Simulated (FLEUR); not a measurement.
# CrPdO2: energy against a fixed spin moment, part 2 of 2

Aim: the energy of CrPdO2 as a function of its total spin moment.

FLEUR MaX-R8.1; PBE; all-electron FLAPW, Dirac cores, scalar-relativistic bands.

So far, magnetization (μB): step 2 (the free run) 2.85.

### Step 4. Moment fixed at 2.566 μB

Two Fermi energies hold the total moment; the run starts from the free run's density.

File inp.xml:

```
<?xml version="1.0" encoding="UTF-8" standalone="no"?>
<fleurInput fleurInputVersion="0.39">
   <comment>
      CrPdO2
   </comment>
   <calculationSetup>
      <cutoffs Kmax="4.4" Gmax="13.2" GmaxXC="13.2" numbands="0"/>
      <scfLoop itmax="130" minDistance="0.00002" maxIterBroyd="15" imix="Anderson" alpha="0.05" precondParam="0.0" spinf="2.0" sdNocoIR="T"/>
      <coreElectrons ctail="T" frcor="F" kcrel="0" coretail_lmax="0"/>
      <xcFunctional name="pbe" relativisticCorrections="F"/>
      <magnetism jspins="2" fixed_moment="2.566"/>
      <soc l_soc="F" theta="0.0" phi="0.0" spav="F"/>
      <expertModes spex="0" secvar="F"/>
      <geometryOptimization l_f="F" forcealpha="1.0" forcemix="BFGS" epsdisp="0.00001" epsforce="0.00001"/>
      <ldaU l_linMix="F" mixParam="0.05" spinf="1.0"/>
   </calculationSetup>
   <cell>
      <bzIntegration valenceElectrons="42.0" mode="hist" fermiSmearingEnergy="0.00183747">
         <kPointListSelection listName="default-1"/>
         <xi:include xmlns:xi="http://www.w3.org/2001/XInclude" href="kpts.xml"> </xi:include>
      </bzIntegration>
      <xi:include xmlns:xi="http://www.w3.org/2001/XInclude" href="sym.xml"> </xi:include>
      <bulkLattice scale="1.0">
         <bravaisMatrix>
            <row-1>    2.7817832282459318     1.6060632955983400    11.3750129740966681</row-1>
            <row-2>   -2.7817832282459318     1.6060632955983400    11.3750129740966681</row-2>
            <row-3>    0.0000000000000000    -3.2121265913667556    11.3750129740777712</row-3>
         </bravaisMatrix>
      </bulkLattice>
   </cell>
   <atomSpecies>
      <species name="Chromium (3.000" element="Cr" atomicNumber="24">
         <mtSphere radius="2.32" gridPoints="767" logIncrement="0.016"/>
         <atomicCutoffs lmax="8" lnonsphr="6"/>
         <electronConfig flipSpins="F">
            <coreConfig>(1s1/2) (2s1/2) (2p1/2) (2p3/2)</coreConfig>
            <valenceConfig>(3s1/2) (3p1/2) (3p3/2) (4s1/2) (3d3/2) (3d5/2)</valenceConfig>
            <stateOccupation state="(4s1/2)" spinUp="0.5" spinDown="0.5"/>
            <stateOccupation state="(3d3/2)" spinUp="1.0" spinDown="1.0"/>
            <stateOccupation state="(3d5/2)" spinUp="3.0" spinDown="0.0"/>
         </electronConfig>
         <energyParameters s="4" p="4" d="3" f="4"/>
         <lo type="SCLO" l="0" n="3" eDeriv="0"/>
         <lo type="SCLO" l="1" n="3" eDeriv="0"/>
      </species>
      <species name="Palladium (Pd)" element="Pd" atomicNumber="46">
         <mtSphere radius="2.39" gridPoints="791" logIncrement="0.016"/>
         <atomicCutoffs lmax="8" lnonsphr="6"/>
         <electronConfig flipSpins="F">
            <coreConfig>(1s1/2) (2s1/2) (2p1/2) (2p3/2) (3s1/2) (3p1/2) (3p3/2) (4s1/2) (3d3/2) (3d5/2)</coreConfig>
            <valenceConfig>(4p1/2) (4p3/2) (5s1/2) (4d3/2) (4d5/2)</valenceConfig>
            <stateOccupation state="(5s1/2)" spinUp="0.500000" spinDown="0.500000"/>
            <stateOccupation state="(4d3/2)" spinUp="1.800000" spinDown="1.800000"/>
            <stateOccupation state="(4d5/2)" spinUp="2.700000" spinDown="2.700000"/>
         </electronConfig>
         <energyParameters s="5" p="5" d="4" f="4"/>
         <lo type="SCLO" l="1" n="4" eDeriv="0"/>
      </species>
      <species name="Oxygen (O)" element="O" atomicNumber="8">
         <mtSphere radius="1.31" gridPoints="433" logIncrement="0.024"/>
         <atomicCutoffs lmax="6" lnonsphr="4"/>
         <electronConfig flipSpins="F">
            <coreConfig>(1s1/2)</coreConfig>
            <valenceConfig>(2s1/2) (2p1/2) (2p3/2)</valenceConfig>
            <stateOccupation state="(2p1/2)" spinUp="0.666667" spinDown="0.666667"/>
            <stateOccupation state="(2p3/2)" spinUp="1.333333" spinDown="1.333333"/>
         </electronConfig>
         <energyParameters s="2" p="2" d="3" f="4"/>
      </species>
   </atomSpecies>
   <atomGroups>
      <atomGroup species="Chromium (3.000">
         <relPos label="                   1">1.000/2.000 1.000/2.000 1.000/2.000</relPos>
         <force calculate="T" relaxXYZ="TTT"/>
      </atomGroup>
      <atomGroup species="Palladium (Pd)">
         <relPos label="                   2">.0000000000 .0000000000 .0000000000</relPos>
         <force calculate="T" relaxXYZ="TTT"/>
      </atomGroup>
      <atomGroup species="Oxygen (O)">
         <relPos label="                   3">-.1113259100 -.1113259100 -.1113259100</relPos>
         <relPos label="                   4">.1113259100 .1113259100 .1113259100</relPos>
         <force calculate="T" relaxXYZ="TTT"/>
      </atomGroup>
   </atomGroups>
   <output dos="F" band="F" slice="F">
      <bandDOS minEnergy="-.5*Htr" maxEnergy="0.5*Htr" sigma="0.015" storeEVData="T"/>
      <plotting iplot="0" polar="F">
         <plot TwoD="T" vec1="  1.0  0.0  0.0" vec2="  0.0  1.0  0.0" vec3="  0.0  0.0  1.0" zero="  0.0  0.0  0.0" file="plot"/>
      </plotting>
      <moessbauerParams electricFieldGradient="F" isomerShift="F" coreHyperfine="F" valenceHyperfine="F"/>
   </output>
</fleurInput>
```

Launch:

```bash
$ OMP_NUM_THREADS=1 mpirun -n 4 fleur_MPI > fleur.log
```

Log:

```text
[banner, memory and clock lines left out]
Welcome to FLEUR        (www.flapw.de)
      MaX-Release 8.1          (www.max-centre.eu)

 ========== k-point set info ==========
 Selected k-point list: default-1
 k-point list type: mesh
 0 x 0 x 0
 Number of k points: 68

 [... set-up left out ...]
 Iteration:     1   Distance:       2.72937013 me/bohr^3
 Iteration:     2   Distance:       2.68463834 me/bohr^3
 Iteration:     3   Distance:       2.55814334 me/bohr^3
 Iteration:     4   Distance:       0.40804524 me/bohr^3
 Iteration:     5   Distance:       0.27018512 me/bohr^3
 Iteration:     6   Distance:       0.20391467 me/bohr^3
 Iteration:     7   Distance:       0.13991491 me/bohr^3
 Iteration:     8   Distance:       0.07233086 me/bohr^3
[... lines left out ...]
 Iteration:    14   Distance:       0.00044611 me/bohr^3
 Iteration:    15   Distance:       0.00013463 me/bohr^3
 Iteration:    16   Distance:       0.00007304 me/bohr^3
 Iteration:    17   Distance:       0.00006562 me/bohr^3
 Iteration:    18   Distance:       0.00003455 me/bohr^3
 Iteration:    19   Distance:       0.00001756 me/bohr^3

 ********************************************************************
 Run finished successfully
 Stop message:
   all done
 ********************************************************************

--- out.xml (last complete iteration) ---
<iteration numberForCurrentRun="   19" overallNumber="   46">
         [... left out ...]
         <bandgap value="0.0072373365" units="eV"/>
         <sumValenceSingleParticleEnergies value="-8.7558889337" units="Htr"/>
         <bandgap value="0.0074633077" units="eV"/>
         <sumValenceSingleParticleEnergies value="-17.8468447749" units="Htr"/>
         <FermiEnergy value="0.3385473562" units="Htr"/>
         <FixedTotalMoment fermiEnergyUp="0.3268328668" fermiEnergyDown="0.3385473562" units="Htr"/>
         [... left out ...]
         <magneticMomentsInMTSpheres units="muBohr">
            <globalMagMoment atomType="1" vec="0.00000   0.00000   2.64559"/>
            <globalMagMoment atomType="2" vec="0.00000   0.00000  -0.17036"/>
            <globalMagMoment atomType="3" vec="0.00000   0.00000  -0.00900"/>
         </magneticMomentsInMTSpheres>
         [... left out ...]
         <totalEnergy value="    -6248.4677210083" units="Htr">
            <sumOfEigenvalues value="    -3699.3205187513">
               <coreElectrons value="-3681.4736739764"/>
               <valenceElectrons value="-17.8468447749"/>
            </sumOfEigenvalues>
         [... left out ...]
            <freeEnergy value="-6248.4685581164"/>
            <extrapolationTo0K value="-6248.4681395624"/>
         </totalEnergy>
         <densityConvergence units="me/bohr^3">
            <chargeDensity spin="1" distance="0.0000093456"/>
            <chargeDensity spin="2" distance="0.0000130869"/>
            <overallChargeDensity distance="0.0000144520"/>
            <spinDensity distance="0.0000175600"/>
         </densityConvergence>
      </iteration>
```

The job ended after 90 s (4 MPI ranks of Intel Xeon Platinum 8259CL at 2.50GHz (Skylake/Cascade Lake), shared host; peak memory 0.35 GiB).

This step gave:

- magnetization: 2.566 μB

Its energy lies +34.1 meV a cell from the free run's.

### Step 5. Moment fixed at 3.208 μB

inp.xml, as its differences from that of step 4:

```diff
@@ -10,3 +10,3 @@
       <xcFunctional name="pbe" relativisticCorrections="F"/>
-      <magnetism jspins="2" fixed_moment="2.566"/>
+      <magnetism jspins="2" fixed_moment="3.208"/>
       <soc l_soc="F" theta="0.0" phi="0.0" spav="F"/>
```

Log:

```text
[banner, memory and clock lines left out]
Welcome to FLEUR        (www.flapw.de)
      MaX-Release 8.1          (www.max-centre.eu)

 ========== k-point set info ==========
 Selected k-point list: default-1
 k-point list type: mesh
 0 x 0 x 0
 Number of k points: 68

 [... set-up left out ...]
 Iteration:     1   Distance:       3.37605013 me/bohr^3
 Iteration:     2   Distance:       3.24860749 me/bohr^3
 Iteration:     3   Distance:       2.82757067 me/bohr^3
 Iteration:     4   Distance:       0.70109071 me/bohr^3
 Iteration:     5   Distance:       0.38489635 me/bohr^3
[...]
<sumOfEigenvalues value="    -3699.4583010594">
               <coreElectrons value="-3681.6165285513"/>
               <valenceElectrons value="-17.8417725081"/>
            </sumOfEigenvalues>
         [... left out ...]
            <freeEnergy value="-6248.4677662914"/>
            <extrapolationTo0K value="-6248.4675636295"/>
         </totalEnergy>
         <densityConvergence units="me/bohr^3">
            <chargeDensity spin="1" distance="0.0000065759"/>
            <chargeDensity spin="2" distance="0.0000033009"/>
            <overallChargeDensity distance="0.0000076869"/>
            <spinDensity distance="0.0000070135"/>
         </densityConvergence>
      </iteration>
```

It took 94 s on 4 MPI ranks; peak memory 0.34 GiB.

Read from the output:

- magnetization: 3.208 μB

Its energy lies +55.6 meV a cell from the free run's.

### Step 6. Moment fixed at 1.925 μB

inp.xml, as its differences from that of step 5:

```diff
@@ -10,3 +10,3 @@
       <xcFunctional name="pbe" relativisticCorrections="F"/>
-      <magnetism jspins="2" fixed_moment="3.208"/>
+      <magnetism jspins="2" fixed_moment="1.925"/>
       <soc l_soc="F" theta="0.0" phi="0.0" spav="F"/>
```

Log:

```text
[banner, memory and clock lines left out]
Welcome to FLEUR        (www.flapw.de)
      MaX-Release 8.1          (www.max-centre.eu)

 ========== k-point set info ==========
 Selected k-point list: default-1
 k-point list type: mesh
 0 x 0 x 0
 Number of k points: 68

 [... set-up left out ...]
 Iteration:     1   Distance:       8.68554201 me/bohr^3
 Iteration:     2   Distance:       8.26309608 me/bohr^3
 Iteration:     3   Distance:       7.80664172 me/bohr^3
 Iteration:     4   Distance:       1.31353930 me/bohr^3
 Iteration:     5   Distance:       0.99848465 me/bohr^3
[...]
<sumOfEigenvalues value="    -3699.2470948396">
               <coreElectrons value="-3681.3852198091"/>
               <valenceElectrons value="-17.8618750305"/>
            </sumOfEigenvalues>
         [... left out ...]
            <freeEnergy value="-6248.4618705183"/>
            <extrapolationTo0K value="-6248.4613951112"/>
         </totalEnergy>
         <densityConvergence units="me/bohr^3">
            <chargeDensity spin="1" distance="0.0000103518"/>
            <chargeDensity spin="2" distance="0.0000071997"/>
            <overallChargeDensity distance="0.0000118850"/>
            <spinDensity distance="0.0000132943"/>
         </densityConvergence>
      </iteration>
```

Elapsed: 1.8 min, on 4 MPI ranks; peak memory 0.32 GiB.

Numbers from this step:

```yaml
magnetization: 1.925 μB
```

Its energy lies +216.0 meV a cell from the free run's.

### Step 7. The curve

The other moments were run in the same way.

The energy over the lowest by total spin moment:

```csv
total spin moment (μB a cell),energy over the lowest (meV a cell)
0.00,1032
0.64,915
1.28,634
1.93,216
2.57,34.1
2.85,0
3.21,55.6
3.85,427
```

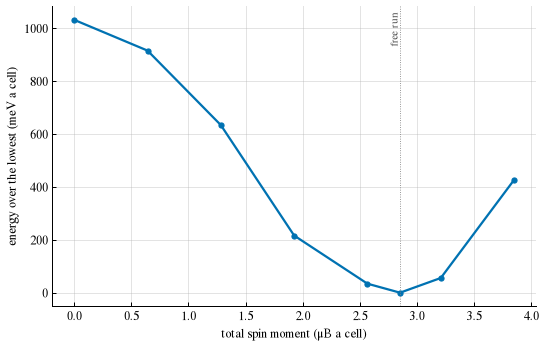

Energy over the lowest, plotted against total spin moment.

The moment, largest sphere moment by total spin moment:

```csv
total spin moment (μB a cell),"moment, largest sphere moment (μB)"
0.00,0
0.64,0.990
1.28,1.83
1.93,2.46
2.57,2.65
2.85,2.70
3.21,2.73
3.85,2.79
```

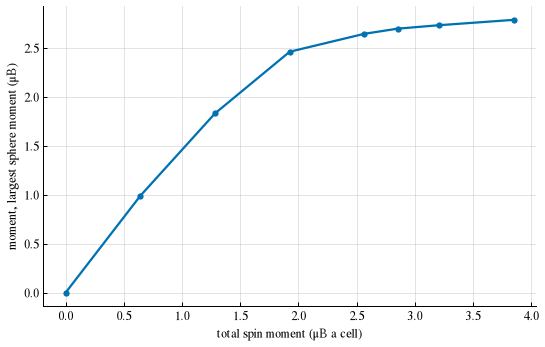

Moment, largest sphere moment against total spin moment.

### Step 8. Summary of results

| Property | Result |
| --- | --- |
| moment of the free run | 2.85 μB a cell |
| moment of the lowest point | 2.85 μB a cell |
| energy of the spinless run | 1032 meV a cell over the lowest |

What this shows: The lowest point lies 1032 meV a cell under the spinless run, in free energy at a smearing of 0.05 eV. The point at zero is the spinless run. Opposed orders, which also have no total moment, were not run.

[Logs and program files are shortened in this print: banners, set-up blocks, solver, clock and traceback lines can be left out without a mark of their own.]

[Logs are printed without paths, hosts, clocks, repeated set-up lines and the standing remarks that a program may print on its own settings, such as how far it seeks lower states.]

[Hosts, paths, dates, database ids (printed as entryN), source tags and the programs' standing remarks are cut or masked in the printed files.]

[Where a cell is said to come from a database of computed structures, the database is the Materials Project.]
